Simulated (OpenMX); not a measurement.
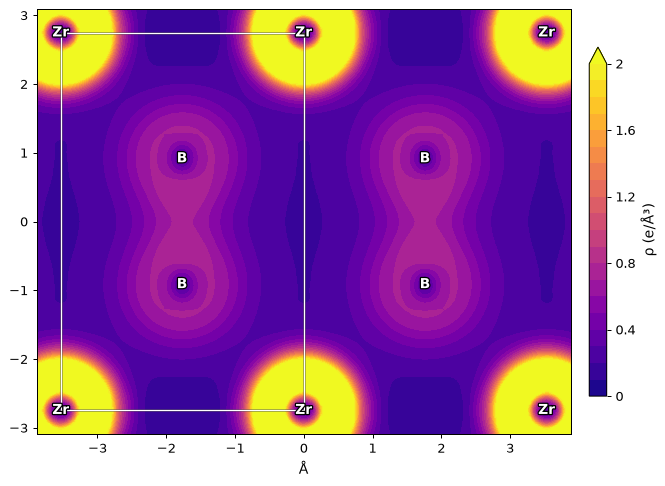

Figure 1: ZrB₂. Valence pseudo-density on the (110) plane of the conventional cell.

Space group P6/mmm; spin-polarised.

Computed with OpenMX Kohn-Sham DFT of a periodic cell, PBE, DFT+U, OpenMX 2013 LDA set in OpenMX 3.8.5.

In a pseudopotential calculation such maps are meaningful between the atoms, not at the nuclei.

```
Zr B
1.0
     3.17000    0.00000    0.00000
    -1.58500    2.74530    0.00000
     0.00000    0.00000    3.53300
Zr B
1 2
Direct
  0.00000 0.00000 0.00000
  0.66667 0.33333 0.50000
  0.33333 0.66667 0.50000
```

Question: Interpret the plot.

Answer: The plane passes through Zr and B nuclei. B–B (1.83 Å): ρ at the midpoint is about 0.72 e/Å³. Zr–B (2.54 Å): the density is about 0.29 e/Å³ at the midpoint. Between the atoms the lowest density in this plane is 0.13 e/Å³.

Run time: the PBE+U band structure behind this (3 atoms in its input) took 2.8 min (wall time) on one thread of Arm Neoverse V1. Launch command: `openmx ZrB2.dat -nt 1 > ZrB2.std`. The host was shared with other jobs, which can slow a run.
